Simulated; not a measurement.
# LiCuO2 (C2/m): one cell, many starting occupations

DFT+U has many self-consistent solutions. How far apart do the states of LiCuO2 (C2/m) lie when only the starting occupations change? Cell and atoms stay fixed.

Method: DFT PBEsol+U (U = 5 eV, J = 0.7 eV on Cu d), plane waves, PAW.

## Step 1: Starting point

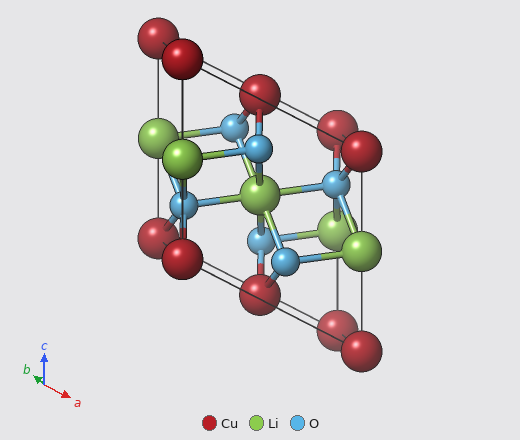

Start, viewed slightly off an axis; copper red, lithium green, oxygen blue. Atoms on the faces are drawn again on the opposite ones. The cell drawn here is the conventional one.

Structure file:

```
Cu Li O
1.0
     2.85291   -1.34857    0.00000
     2.85291    1.34857    0.00000
    -2.70862    0.00000    4.80049
Cu Li O
1 1 2
Direct
  0.00000 0.00000 0.00000
  0.00000 0.00000 0.50000
  0.42472 0.42472 0.74786
  0.57528 0.57528 0.25214
```

Magnetic order typed: ferromagnetic.

The runs: from atoms, symmetry kept, no search; natural orbitals of the symmetric run, filled by rank; random orbitals: single harmonics, first filling; random orbitals: fully mixed, first filling; random orbitals: drawn by pairs, first filling; from atoms, default search.

## Step 2: From atoms, symmetry kept, no search

input.yaml

```yaml
crystal:
  lattice:
    - [2.85290778, -1.34857274, 0.0]
    - [2.85290778, 1.34857274, 0.0]
    - [-2.70862248, 0.0, 4.80049446]
  atoms:
    - { symbol: Cu, position: [0.0, 0.0, 0.0], spin: 2.0 }
    - { symbol: Li, position: [0.0, 0.0, 0.5] }
    - { symbol: O, position: [0.42472295, 0.42472295, 0.7478558] }
    - { symbol: O, position: [0.57527705, 0.57527705, 0.2521442] }
basis:
  ecutwfc: 420
  ecutrho_ratio: 4
kpoints:
  mp_grid: { grid: [8, 8, 4] }
hamiltonian:
  xc: pbesol
  hubbard: { sites: [{ site: 0, l: d, u: 5.0, j: 0.7 }] }
scf:
  occupations: { method: gaussian, width: 0.05 }
  lower_state_search: "off"
  max_iter: 150
output:
  forces: true
  stress: true
  eigenvalues: true
  populations: true
  hubbard: { sites: [{ site: 0, l: d }] }
magnetization:
  spin_polarized: true
```

Command:

```console
$ dft run input.yaml --threads 2 --pin off --max-ram 3072MiB --backend cpu --events-out ev --progress --plain --runs-dir out
```

What it wrote, cut to the lines that bear on the results:

```text
Warning: RAYON_NUM_THREADS=2 ignored (pool sized by the plan → 2); use --threads N
Cu: projections on atomic orbitals take those of the free atom [Ne] 3s2 3p6 3d10 4s1, of charge +0.00 (hamiltonian.pseudopotentials.projection_atoms); the dataset's partial waves leave at most 2.0e-6 of an orbital's norm unspanned inside its sphere
Li: projections on atomic orbitals take those of the free atom 1s2 2s1, of charge +0.00 (hamiltonian.pseudopotentials.projection_atoms); the dataset's partial waves leave at most 8.9e-11 of an orbital's norm unspanned inside its sphere
O: projections on atomic orbitals take those of the free atom [He] 2s2 2p4, of charge +0.00 (hamiltonian.pseudopotentials.projection_atoms); the dataset's partial waves leave at most 1.9e-8 of an orbital's norm unspanned inside its sphere
[...]
Pseudopotentials: kind: paw
Pseudopotential: Cu, paw, valence charge 19, recommended cutoff 420 eV (normal), Cu.paw
Pseudopotential: Li, paw, valence charge 3, recommended cutoff 420 eV (normal), Li.paw
Pseudopotential: O, paw, valence charge 6, recommended cutoff 420 eV (normal), O.paw
Functional definition: PBEsol
[...]
Crystal: 4 atoms, lattice volume = 36.938 Å³
Basis set: ecut = 420 eV, 733 PW (Γ), exchange–correlation on 48×48×80 points (8 copies of the dense FFT grid, shifted against one another)
Bands: 22, of which v1, the nominal top of the filled ones, is band 17 counted from 1 (16 counted from 0)
Symmetry: 4 space group operations
Space group: C2/m (ITA 12), of the structure as read, at distance tolerance 3.3e-5 Å
[...]
WARN: the starting moments were not kept: the SCF closed with an absolute magnetisation of 6.4e-6 μB, where they sum to 2 μB in size (1 site). That is at most 0.1 of that sum. Measured as dr2_m measures the in/out step, that magnetisation stands 2.1e-11 eV from none, at or under the [...]
Free energy (F): -7911.662254 eV
[...]
E sigma→0 (E₀):  -7911.662254 eV
Fermi energy:    7.606447 eV
[...]
--- DFT+U+J on-site energies (Liechtenstein; fll double counting; per corrected site; eV) ---
  site 0 (l=d): U=5.0000  J=0.7000  Tr N=9.2637  E_int=180.776203  E_dc=179.605441  E_U=1.170761
--- Forces (eV/Å), atoms counted from 1 ---
  atom   1  Cu    -0.00000000    -0.00000000     0.00000000
  atom   2  Li    -0.00000000     0.00000000     0.00000000
  atom   3  O     -0.01978153    -0.00000000    -0.21837911
  atom   4  O      0.01978153     0.00000000     0.21837911
[...]
--- Stress (GPa, compression-positive) ---
        0.443564       0.000000      -0.554759
        0.000000       2.568347      -0.000000
       -0.554758      -0.000000       1.383434
  P = ⅓ Tr σ = 1.4651 GPa (14.651 kbar)
--- Band table (eV; the first three rows and the last of 156) ---
[... band rows left out ...]
[...]
Occupation matrices written to <dir>
--- Löwdin populations: 4 sites ---
  site symbol       q [e]    m [muB]
     0     Cu     17.8275     0.0000
     1     Li      2.2888    -0.0000
     2      O      6.8437     0.0000
     3      O      6.8437     0.0000
  spilling = 0.005769 (of n_electrons = 34.000000)
--- Occupation matrices: 1 shell (run DFT+U table (all-electron-ortho-atomic); ε = 4.64e-4) ---
  Cu0 d_3D: site group C2h (2/m)
  Cu0 d_3D up     Tr n = 4.6318  λ = 0.662 0.978 0.997 0.997 0.998  [yz 0.95 Bg(1.00) | x2-y2 0.78 Ag(1.00) | z2 0.87 Ag(1.00) | xy 0.95 Bg(1.00) | xz 0.90 Ag(1.00)]
  Cu0 d_3D dn     Tr n = 4.6318  λ = 0.662 0.978 0.997 0.997 0.998  [yz 0.95 Bg(1.00) | x2-y2 0.78 Ag(1.00) | z2 0.87 Ag(1.00) | xy 0.95 Bg(1.00) | xz 0.90 Ag(1.00)]
  Tr n, λ and their labels are of the run-group-symmetrised matrices; stabiliser: 8 of 8 elements of G0×{1,Θ} (closed), max defect 6.9e-6 at τ = 9.8e-5
```

Wall time 16 s (2 threads of Arm Neoverse N1, shared host); peak memory 0.42 GiB.

It ends with a gap on the mesh of 0.56 eV, pressure 1.5 GPa, no moment over 0.05 μB in any sphere, largest force component 0.22 eV/Å, 4 symmetry operations imposed.

The shells' filling, with natural orbitals sorted by occupation:

```csv
shell,channel,electrons,over 0.8,0.2 to 0.8,under 0.2
Cu 3d (atom 1),up,4.63,4,1,0
Cu 3d (atom 1),down,4.63,4,1,0
```

## Step 3: Natural orbitals of the symmetric run, filled by rank

input.yaml: that of step 2 with these lines changed.

```diff
@@ -17,3 +17,21 @@
   xc: pbesol
-  hubbard: { sites: [{ site: 0, l: d, u: 5.0, j: 0.7 }] }
+  hubbard:
+    sites:
+      - { site: 0, l: d, u: 5.0, j: 0.7, starting_ns: [{ spin: up, occupation_matrix: s0up }, { spin: down, occupation_matrix: s0down }] }
+    occupation_matrices:
+      s0up:
+        matrix:
+          - [0.97, 0.0, 0.0, 0.0, 0.0]
+          - [0.0, 0.97, 0.0, 0.0, 0.0]
+          - [0.0, 0.0, 0.97, 0.0, 0.0]
+          - [0.0, 0.0, 0.0, 0.97, 0.0]
+          - [0.0, 0.0, 0.0, 0.0, 0.97]
+      s0down:
+        matrix:
+          - [0.84682, -0.10573, 0.0, 0.30112, 0.0]
+          - [-0.10573, 0.87925, 0.0, 0.25846, 0.0]
+          - [0.0, 0.0, 0.0631, 0.0, -0.19772]
+          - [0.30112, 0.25846, 0.0, 0.23394, 0.0]
+          - [0.0, 0.0, -0.19772, 0.0, 0.9269]
+    ns_hold: { iters: 10 }
 scf:
@@ -28,2 +46,6 @@
   hubbard: { sites: [{ site: 0, l: d }] }
+  write_density: true
+  write_potential: true
+  elf: true
+  volumetric_format: npy
 magnetization:
```

The typed matrices put 0.97 on the chosen orbitals and 0.02 on the others, and are held for 10 cycles.

Command:

```console
$ dft run input.yaml --threads 2 --pin off --max-ram 3072MiB --backend cpu --events-out ev --progress --plain --runs-dir out
```

What it wrote, cut to the lines that bear on the results:

```text
Warning: RAYON_NUM_THREADS=2 ignored (pool sized by the plan → 2); use --threads N
Cu: projections on atomic orbitals take those of the free atom [Ne] 3s2 3p6 3d10 4s1, of charge +0.00 (hamiltonian.pseudopotentials.projection_atoms); the dataset's partial waves leave at most 2.0e-6 of an orbital's norm unspanned inside its sphere
Li: projections on atomic orbitals take those of the free atom 1s2 2s1, of charge +0.00 (hamiltonian.pseudopotentials.projection_atoms); the dataset's partial waves leave at most 8.9e-11 of an orbital's norm unspanned inside its sphere
O: projections on atomic orbitals take those of the free atom [He] 2s2 2p4, of charge +0.00 (hamiltonian.pseudopotentials.projection_atoms); the dataset's partial waves leave at most 1.9e-8 of an orbital's norm unspanned inside its sphere
[...]
Pseudopotentials: kind: paw
Pseudopotential: Cu, paw, valence charge 19, recommended cutoff 420 eV (normal), Cu.paw
Pseudopotential: Li, paw, valence charge 3, recommended cutoff 420 eV (normal), Li.paw
[...]
WARN: the starting moments were not kept: the SCF closed with an absolute magnetisation of 7.0e-6 μB, where they sum to 2 μB in size (1 site). That is at most 0.1 of that sum. Measured as dr2_m measures the in/out step, that magnetisation stands 2.5e-11 eV from none, at or under the [...]
--- Band table (eV; the first three rows and the last of 156) ---
[... band rows left out ...]
[...]
Occupation matrices written to <dir>
--- Löwdin populations: 4 sites ---
  site symbol       q [e]    m [muB]
     0     Cu     17.8275    -0.0000
     1     Li      2.2888    -0.0000
     2      O      6.8438     0.0000
     3      O      6.8438     0.0000
  spilling = 0.005769 (of n_electrons = 34.000000)
--- Occupation matrices: 1 shell (run DFT+U table (all-electron-ortho-atomic); ε = 3.61e-4) ---
  Cu0 d_3D: site group C2h (2/m)
  Cu0 d_3D up     Tr n = 4.6318  λ = 0.662 0.978 0.997 0.997 0.998  [yz 0.95 Bg(1.00) | x2-y2 0.78 Ag(1.00) | z2 0.87 Ag(1.00) | xy 0.95 Bg(1.00) | xz 0.90 Ag(1.00)]
  Cu0 d_3D dn     Tr n = 4.6318  λ = 0.662 0.978 0.997 0.997 0.998  [yz 0.95 Bg(1.00) | x2-y2 0.78 Ag(1.00) | z2 0.87 Ag(1.00) | xy 0.95 Bg(1.00) | xz 0.90 Ag(1.00)]
  specified occupation → Cu0 d_3D up: matrix, ‖Δ‖_F = 0.3113, Tr Δ = +0.2182, displaced = 0.1986, d_λ = 0.3113; orbital distance = 0.0000
  specified occupation → Cu0 d_3D dn: matrix, ‖Δ‖_F = 1.1542, Tr Δ = -1.6818, displaced = 0.8409, d_λ = 1.1542; orbital distance = 0.0089
  Tr n, λ and their labels are of the run-group-symmetrised matrices; stabiliser: 8 of 8 elements of G0×{1,Θ} (closed), max defect 7.7e-6 at τ = 7.7e-5
```

It took 23 s on 2 threads of Arm Neoverse N1, shared host; peak memory 0.43 GiB.

It ends with a gap on the mesh of 0.56 eV, pressure 1.5 GPa, no moment over 0.05 μB in any sphere, largest force component 0.22 eV/Å, 4 symmetry operations imposed. The program reports that the typed filling wasn't kept.

The shells' filling, with natural orbitals sorted by occupation:

```csv
shell,channel,electrons,over 0.8,0.2 to 0.8,under 0.2
Cu 3d (atom 1),up,4.63,4,1,0
Cu 3d (atom 1),down,4.63,4,1,0
```

The maps below are laid out on this run's own conventional cell (a, b, c = 5.706, 2.697, 5.512 Å).

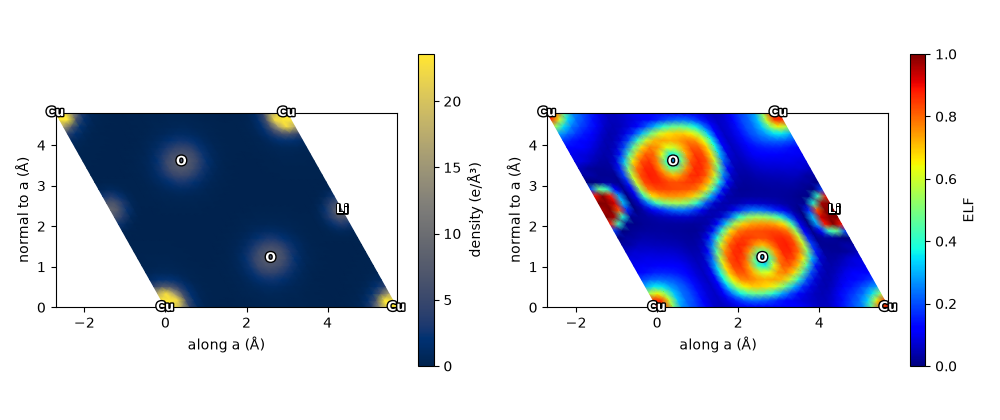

Density (left) and ELF (right) in a lattice plane of the grid's cell (edges 5.71 and 5.51 Å, at 0.000 of the third edge), which holds Cu and Li and O. Only atoms in the plane are labelled; the density scale stops at 23.57 e/Å³. Both are smooth fields of the valence electrons: close to the nuclei they are not physical.

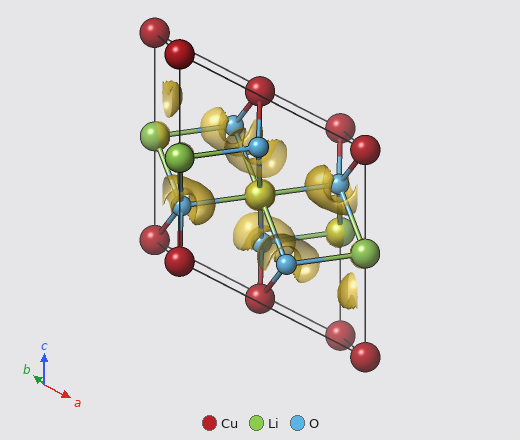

Surface of ELF = 0.81, drawn in one cell.

Outside the cores ELF peaks at 0.88 on the O–Li line, 0.7 Å from O; 0.87 beside O, off the lines to its neighbours, 0.6 Å from O.

## Step 4: Random orbitals: single harmonics, first filling

input.yaml: that of step 3 with these lines changed.

```diff
@@ -30,8 +30,8 @@
         matrix:
-          - [0.84682, -0.10573, 0.0, 0.30112, 0.0]
-          - [-0.10573, 0.87925, 0.0, 0.25846, 0.0]
-          - [0.0, 0.0, 0.0631, 0.0, -0.19772]
-          - [0.30112, 0.25846, 0.0, 0.23394, 0.0]
-          - [0.0, 0.0, -0.19772, 0.0, 0.9269]
-    ns_hold: { iters: 10 }
+          - [0.02, 0.0, 0.0, 0.0, 0.0]
+          - [0.0, 0.97, 0.0, 0.0, 0.0]
+          - [0.0, 0.0, 0.02, 0.0, 0.0]
+          - [0.0, 0.0, 0.0, 0.97, 0.0]
+          - [0.0, 0.0, 0.0, 0.0, 0.97]
+    ns_hold: until_converged
 scf:
```

The typed matrices put 0.97 on the chosen orbitals and 0.02 on the others, and are held until the SCF converges, then released.

Command:

```console
$ dft run input.yaml --threads 2 --pin off --max-ram 3072MiB --backend cpu --events-out ev --progress --plain --runs-dir out
```

What it wrote, cut to the lines that bear on the results:

```text
Warning: RAYON_NUM_THREADS=2 ignored (pool sized by the plan → 2); use --threads N
Cu: projections on atomic orbitals take those of the free atom [Ne] 3s2 3p6 3d10 4s1, of charge +0.00 (hamiltonian.pseudopotentials.projection_atoms); the dataset's partial waves leave at most 2.0e-6 of an orbital's norm unspanned inside its sphere
Li: projections on atomic orbitals take those of the free atom 1s2 2s1, of charge +0.00 (hamiltonian.pseudopotentials.projection_atoms); the dataset's partial waves leave at most 8.9e-11 of an orbital's norm unspanned inside its sphere
O: projections on atomic orbitals take those of the free atom [He] 2s2 2p4, of charge +0.00 (hamiltonian.pseudopotentials.projection_atoms); the dataset's partial waves leave at most 1.9e-8 of an orbital's norm unspanned inside its sphere
[...]
Pseudopotentials: kind: paw
Pseudopotential: Cu, paw, valence charge 19, recommended cutoff 420 eV (normal), Cu.paw
Pseudopotential: Li, paw, valence charge 3, recommended cutoff 420 eV (normal), Li.paw
[...]
WARN: the starting moments were not kept: the SCF closed with an absolute magnetisation of 1.0e-5 μB, where they sum to 2 μB in size (1 site). That is at most 0.1 of that sum. Measured as dr2_m measures the in/out step, that magnetisation stands 5.7e-11 eV from none, at or under the [...]
  P = ⅓ Tr σ = 1.4654 GPa (14.654 kbar)
--- Band table (eV; the first three rows and the last of 156) ---
[... band rows left out ...]
[...]
Occupation matrices written to <dir>
--- Löwdin populations: 4 sites ---
  site symbol       q [e]    m [muB]
     0     Cu     17.8275    -0.0000
     1     Li      2.2888    -0.0000
     2      O      6.8437     0.0000
     3      O      6.8437     0.0000
  spilling = 0.005769 (of n_electrons = 34.000000)
--- Occupation matrices: 1 shell (run DFT+U table (all-electron-ortho-atomic); ε = 8.95e-4) ---
  Cu0 d_3D: site group C2h (2/m)
  Cu0 d_3D up     Tr n = 4.6319  λ = 0.662 0.978 0.997 0.997 0.998  [yz 0.95 Bg(1.00) | x2-y2 0.78 Ag(1.00) | 3× xy 0.32 Ag(0.67)]
  Cu0 d_3D dn     Tr n = 4.6319  λ = 0.662 0.978 0.997 0.997 0.998  [yz 0.95 Bg(1.00) | x2-y2 0.78 Ag(1.00) | 3× xy 0.32 Ag(0.67)]
  specified occupation → Cu0 d_3D up: matrix, ‖Δ‖_F = 0.3113, Tr Δ = +0.2181, displaced = 0.1986, d_λ = 0.3113; orbital distance = 0.0000
  specified occupation → Cu0 d_3D dn: matrix, ‖Δ‖_F = 1.1800, Tr Δ = -1.6819, displaced = 0.8409, d_λ = 1.1542; orbital distance = 1.3561
  Tr n, λ and their labels are of the run-group-symmetrised matrices; stabiliser: 8 of 8 elements of G0×{1,Θ} (closed), max defect 9.6e-6 at τ = 1.9e-4
```

It took 33 s on 2 threads of Arm Neoverse N1, shared host; peak memory 0.43 GiB.

Result: a gap on the mesh of 0.56 eV, pressure 1.5 GPa, no moment over 0.05 μB in any sphere, largest force component 0.22 eV/Å, 4 symmetry operations imposed. The program reports that the typed filling wasn't kept.

The shells' filling, with natural orbitals sorted by occupation:

```csv
shell,channel,electrons,over 0.8,0.2 to 0.8,under 0.2
Cu 3d (atom 1),up,4.63,4,1,0
Cu 3d (atom 1),down,4.63,4,1,0
```

Axes a, b and c in the maps are those of this run's conventional cell (a, b, c = 5.706, 2.697, 5.512 Å).

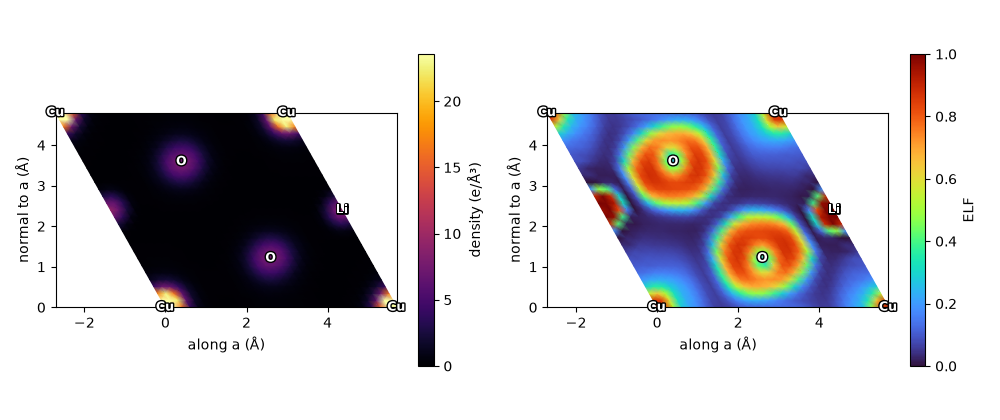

Density (left) and ELF (right) in a lattice plane of the grid's cell (edges 5.71 and 5.51 Å, at 0.000 of the third edge), which holds Cu and Li and O. Only atoms in the plane are labelled; the density scale stops at 23.57 e/Å³. Both are smooth fields of the valence electrons: close to the nuclei they are not physical.

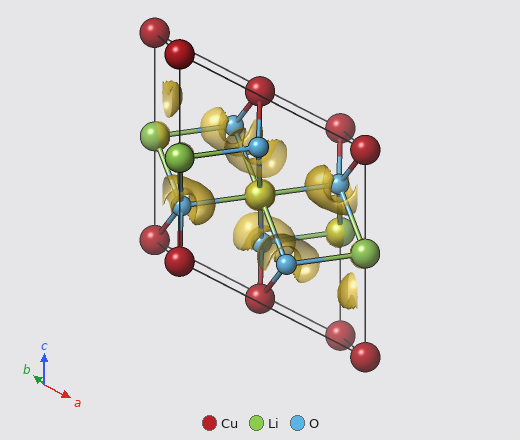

Surface of ELF = 0.81, drawn in one cell.

Maxima of ELF outside the ion cores: 0.88 on the O–Li line, 0.7 Å from O; 0.87 beside O, off the lines to its neighbours, 0.6 Å from O.

## Step 5: Random orbitals: fully mixed, first filling

input.yaml: that of step 4 with these lines changed.

```diff
@@ -30,8 +30,8 @@
         matrix:
-          - [0.02, 0.0, 0.0, 0.0, 0.0]
-          - [0.0, 0.97, 0.0, 0.0, 0.0]
-          - [0.0, 0.0, 0.02, 0.0, 0.0]
-          - [0.0, 0.0, 0.0, 0.97, 0.0]
-          - [0.0, 0.0, 0.0, 0.0, 0.97]
-    ns_hold: until_converged
+          - [0.76833, -0.33424, 0.15124, -0.09818, -0.08182]
+          - [-0.33424, 0.39139, 0.12559, -0.21697, -0.20082]
+          - [0.15124, 0.12559, 0.22295, -0.20132, -0.26915]
+          - [-0.09818, -0.21697, -0.20132, 0.80291, -0.18323]
+          - [-0.08182, -0.20082, -0.26915, -0.18323, 0.76442]
+    ns_hold: { iters: 12 }
 scf:
```

The typed matrices put 0.97 on the chosen orbitals and 0.02 on the others, and are held for 12 cycles.

Command:

```console
$ dft run input.yaml --threads 2 --pin off --max-ram 3072MiB --backend cpu --events-out ev --progress --plain --runs-dir out
```

What it wrote, cut to the lines that bear on the results:

```text
Warning: crystal.symmetry: narrowed to the stabiliser of the occupation matrices — unitary ops 4 → 2; lowered by the specified shell (site 0, l: d); largest admitted image defect 4.4e-16, smallest excluded 4.0e-1 — at a splitting's scale: the group the occupation matrices' own texture admits
Warning: RAYON_NUM_THREADS=2 ignored (pool sized by the plan → 2); use --threads N
Cu: projections on atomic orbitals take those of the free atom [Ne] 3s2 3p6 3d10 4s1, of charge +0.00 (hamiltonian.pseudopotentials.projection_atoms); the dataset's partial waves leave at most 2.0e-6 of an orbital's norm unspanned inside its sphere
Li: projections on atomic orbitals take those of the free atom 1s2 2s1, of charge +0.00 (hamiltonian.pseudopotentials.projection_atoms); the dataset's partial waves leave at most 8.9e-11 of an orbital's norm unspanned inside its sphere
O: projections on atomic orbitals take those of the free atom [He] 2s2 2p4, of charge +0.00 (hamiltonian.pseudopotentials.projection_atoms); the dataset's partial waves leave at most 1.9e-8 of an orbital's norm unspanned inside its sphere
[...]
Pseudopotentials: kind: paw
[...]
WARN: the starting moments were not kept: the SCF closed with an absolute magnetisation of 4.8e-6 μB, where they sum to 2 μB in size (1 site). That is at most 0.1 of that sum. Measured as dr2_m measures the in/out step, that magnetisation stands 1.4e-11 eV from none, at or under the [...]
--- Stress (GPa, compression-positive) ---
        0.443570      -0.000010      -0.554668
       -0.000002       2.568093      -0.000003
       -0.554669      -0.000006       1.383166
  P = ⅓ Tr σ = 1.4649 GPa (14.649 kbar)
--- Band table (eV; the first three rows and the last of 264) ---
[... band rows left out ...]
[...]
Occupation matrices written to <dir>
--- Löwdin populations: 4 sites ---
  site symbol       q [e]    m [muB]
     0     Cu     17.8275    -0.0000
     1     Li      2.2888    -0.0000
     2      O      6.8438     0.0000
     3      O      6.8438     0.0000
  spilling = 0.005769 (of n_electrons = 34.000000)
--- Occupation matrices: 1 shell (run DFT+U table (all-electron-ortho-atomic); ε = 1.24e-3) ---
  Cu0 d_3D: site group C2h (2/m)
  Cu0 d_3D up     Tr n = 4.6318  λ = 0.662 0.978 0.997 0.997 0.998  [yz 0.95 Bg(1.00) | x2-y2 0.78 Ag(1.00) | 3× xy 0.32 Ag(0.67)]
  Cu0 d_3D dn     Tr n = 4.6318  λ = 0.662 0.978 0.997 0.997 0.998  [yz 0.95 Bg(1.00) | x2-y2 0.78 Ag(1.00) | 3× xy 0.32 Ag(0.67)]
  specified occupation → Cu0 d_3D up: matrix, ‖Δ‖_F = 0.3113, Tr Δ = +0.2182, displaced = 0.1986, d_λ = 0.3113; orbital distance = 0.0000
  specified occupation → Cu0 d_3D dn: matrix, ‖Δ‖_F = 1.2012, Tr Δ = -1.6818, displaced = 0.8839, d_λ = 1.1542; orbital distance = 1.4228
  Tr n, λ and their labels are of the run-group-symmetrised matrices; stabiliser: 8 of 8 elements of G0×{1,Θ} (closed), max defect 6.2e-6 at τ = 2.6e-4
```

Run time: 41 s. Hardware: 2 threads of Arm Neoverse N1, shared host; peak memory 0.48 GiB.

Result: a gap on the mesh of 0.56 eV, pressure 1.5 GPa, no moment over 0.05 μB in any sphere, largest force component 0.22 eV/Å, 2 symmetry operations imposed. The program reports that the typed filling wasn't kept.

The shells' filling, with natural orbitals sorted by occupation:

```csv
shell,channel,electrons,over 0.8,0.2 to 0.8,under 0.2
Cu 3d (atom 1),up,4.63,4,1,0
Cu 3d (atom 1),down,4.63,4,1,0
```

Axes a, b and c in the maps are those of this run's conventional cell (a, b, c = 5.706, 2.697, 5.512 Å).

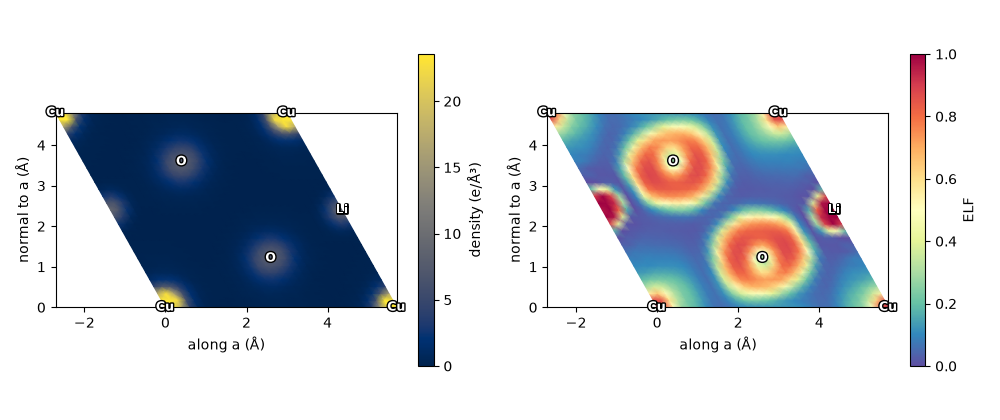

Density (left) and ELF (right) in a lattice plane of the grid's cell (edges 5.71 and 5.51 Å, at 0.000 of the third edge), which holds Cu and Li and O. Only atoms in the plane are labelled; the density scale stops at 23.57 e/Å³. Both are smooth fields of the valence electrons: close to the nuclei they are not physical.

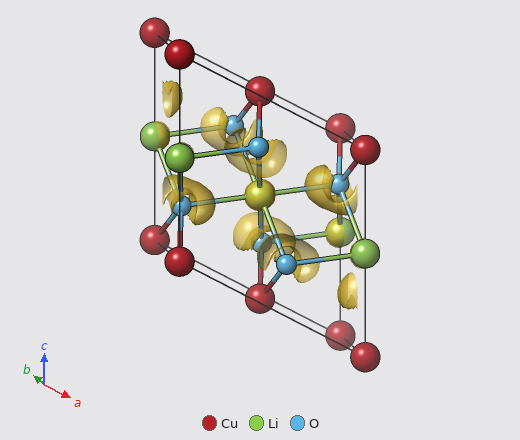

Surface of ELF = 0.81, drawn in one cell.

Maxima of ELF outside the ion cores: 0.88 on the O–Li line, 0.7 Å from O; 0.87 beside O, off the lines to its neighbours, 0.6 Å from O.

(Part 1 of 2 ends here.)
